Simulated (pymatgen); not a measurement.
# Reading strain from powder lines: Li₃AlH₆

Li₃AlH₆ in the trigonal space group R3̄, with a = 8.071 Å and c = 9.513 Å. Kinematic patterns for Cu Kα radiation (1.5418 Å), computed for this cell and for copies with all axes scaled by −1.0 % and +2.0 %.

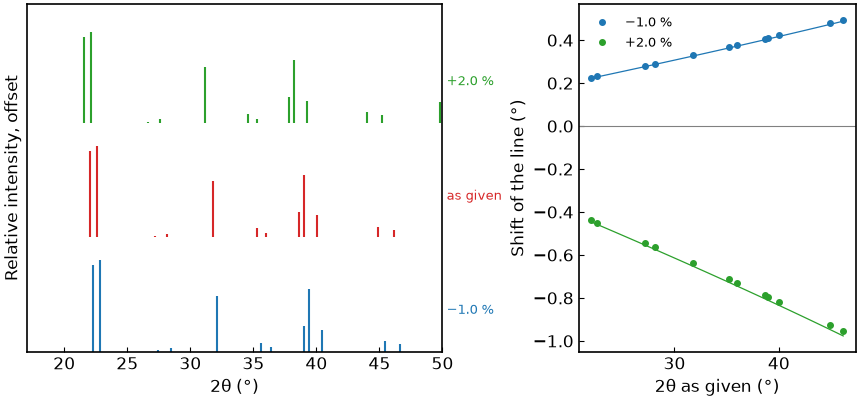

When every axis grows by 2.0 %, (110) at 22.03° moves by −0.44° and (024) at 46.17° by −0.96°. Differentiating Bragg's law gives Δ(2θ) = −2 tan θ · Δd/d (the curves on the right), so the same strain shifts lines at high angles most. That's why lattice constants are best taken from them.

What the underlying runs cost (pymatgen, X-ray powder pattern, Li3AlH6): 3 runs, 2.7 to 3 s each, on 1 thread of Arm Neoverse N1, shared host.
